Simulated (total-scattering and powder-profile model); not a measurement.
# Preferred orientation in the powder pattern of VInO₄

VInO₄ in the monoclinic space group P2/c, with a = 4.714 Å, b = 5.459 Å, c = 4.903 Å and β = 93.8°. The lines were simulated for Cu Kα₁ and Kα₂ radiation, once for crystallites that point in all directions alike and once for a sample with a preferred orientation. Lines that stand closer than their width are drawn as one, and each pattern is scaled to its own strongest.

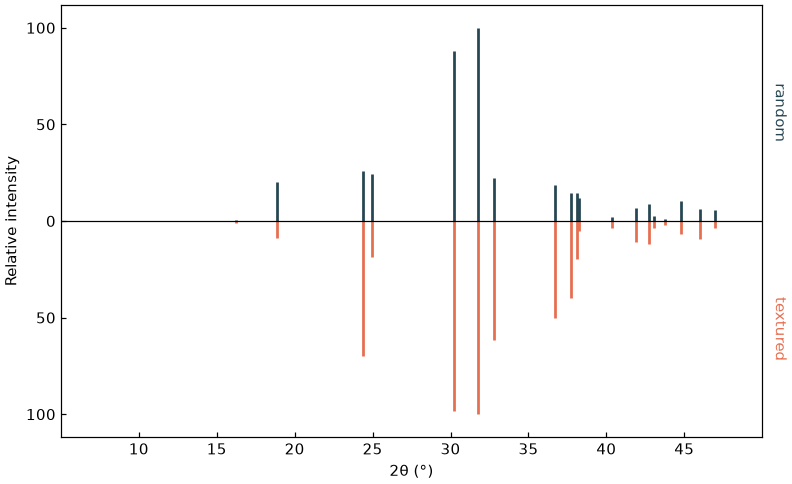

The clearest sign is the peak at 24.4°, (011): 26 % of the strongest in the random powder, 70 % in the textured one. The texture follows the March–Dollase function with parameter 1.5, over 1: crystallites lie mostly with (100) planes standing on the sample's surface, as needles do, and reflections of planes near to (100) lose. Positions don't change, so such a pattern still fits the lattice but not the intensities that the structure alone would give.
